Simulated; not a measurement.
**CrHClO3: single-point calculation**

CrHClO3, SMILES [O]=[Cr](=[O])([OH])[Cl], computed with RKS SPW92/def2-mTZVP.

The geometry comes from this level: PBE0-D4/def2-TZVP.

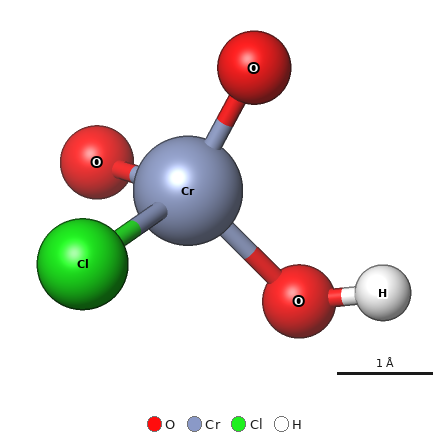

The input geometry (ball-and-stick view, seen at a tilt). Sticks mark near contacts.

The input:
```yaml
crystal:
  periodic: [false, false, false]
  atoms:
    - {symbol: O, position_ang: [0.142065, -1.797722, -0.396066]}
    - {symbol: Cr, position_ang: [0.263529, -0.291817, -0.100312]}
    - {symbol: O, position_ang: [1.218563, -0.059385, 1.087079]}
    - {symbol: O, position_ang: [-1.308396, 0.338584, 0.257638]}
    - {symbol: Cl, position_ang: [1.062275, 0.692070, -1.799584]}
    - {symbol: H, position_ang: [-1.335936, 1.054271, 0.905043]}
basis:
  gaussian: {orbitals: def2-mTZVP, final_grid: {core_spheres: 20, valence_spheres: 16, degree: 47}}
hamiltonian: {xc: {name: SPW92}, pseudopotentials: {relativity: none}}
```

Run on 4 threads of Arm Neoverse V1, 23 GiB of memory available, shared host.

Run as:
```bash
dft run in.yaml --threads 4 --pin off --events-out ev --progress --plain --max-ram 10444MiB
```

Output:
```
Functional definition: SPW92
  name "SPW92"
  cite "Dirac, Proc. Camb. Phil. Soc. 26, 376 (1930) doi:10.1017/S0305004100016108"
  cite "Slater, Phys. Rev. 81, 385 (1951) doi:10.1103/PhysRev.81.385"
  cite "Perdew & Wang, Phys. Rev. B 45, 13244 (1992) doi:10.1103/PhysRevB.45.13244"
  exchange = slater_x
  correlation = pw_c
1071 factors; their error is unknown
mean field evaluation 1: about -46945.5439 eV, gradient 1.1e2 eV
mean field evaluation 2: about -46553.7542 eV, gradient 5.0e2 eV
mean field evaluation 4: about -46948.3811 eV, gradient 1.1e2 eV
mean field evaluation 8: about -46963.3666 eV, gradient 1.8e1 eV
mean field evaluation 16: about -46963.9694 eV, gradient 3.4e-2 eV
mean field -46963.96935222 eV, -1725.8940403724 hartree, gradient 2.9e-5 eV, S^2 0.000000; 0 other end points of the search recorded, 0 dependent functions left out
reference -46963.96938676 eV, -1725.8940416416 hartree; 33, 33 occupied and 97, 97 virtual orbitals, 1071 factors
Total energy: -46963.96938676 eV, -1725.8940416416 hartree
```

Results in brief:

| quantity | value |
| --- | --- |
| outcome | converged |
| total energy | −46963.9694 eV |
| SCF solution under orbital rotations | stable |
| wall time | 1.1 s (CPU time 3.9 s) |
| peak memory | 0.19 GiB |
